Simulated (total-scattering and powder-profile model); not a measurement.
# How small crystallites broaden the lines of Cu₃As

Cu₃As in the cubic space group Pm3̄m; a = 3.703 Å (computed by DFT). The lines were simulated for Cu Kα₁ and Kα₂ radiation with everything equal but the crystallites: large ones, ones of 50 nm and 12 nm, and ones with a microstrain of 0.4 %. The left panel shows the shape that the simulation gives one line, without its neighbours; the right one shows the widths of all lines. All widths are those of the Kα₁ line alone; the Kα₂ line beside it widens the peak that is measured.

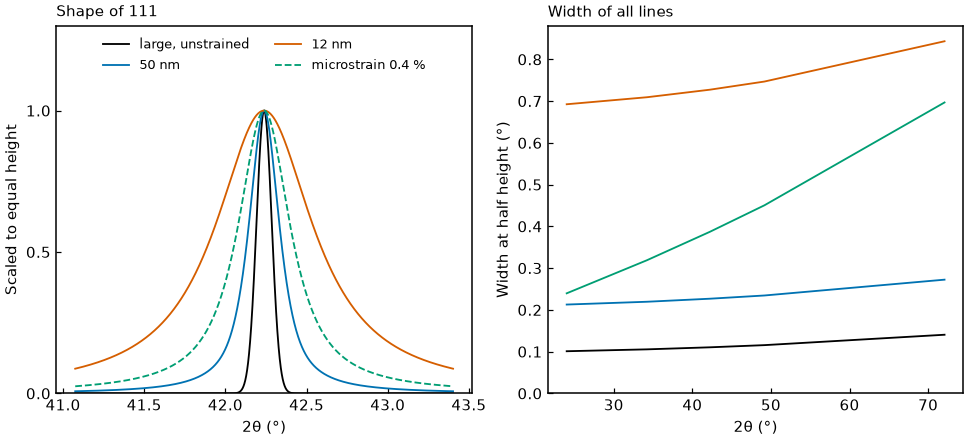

(111) at 42.2° is 0.110° wide for large, unstrained crystallites, which is the instrument's share, and 0.727° for crystallites of 12 nm. Scherrer's formula D = 0.9λ/(β cos θ), with the difference of 0.617° as β, gives 13.8 nm against the 12 nm put in; the two widths don't simply add, since the instrument's part is Gaussian and that of the size Lorentzian. Microstrain, a spread of the lattice constants, broadens lines by 4ε tan θ and so acts most at high angles (0.240° to 0.697° wide over this range at 0.4 %), while the size broadens them by 1/cos θ, nearly evenly at low angles. That difference tells the two apart. The run says nothing on whether this crystal structure is the stable one.
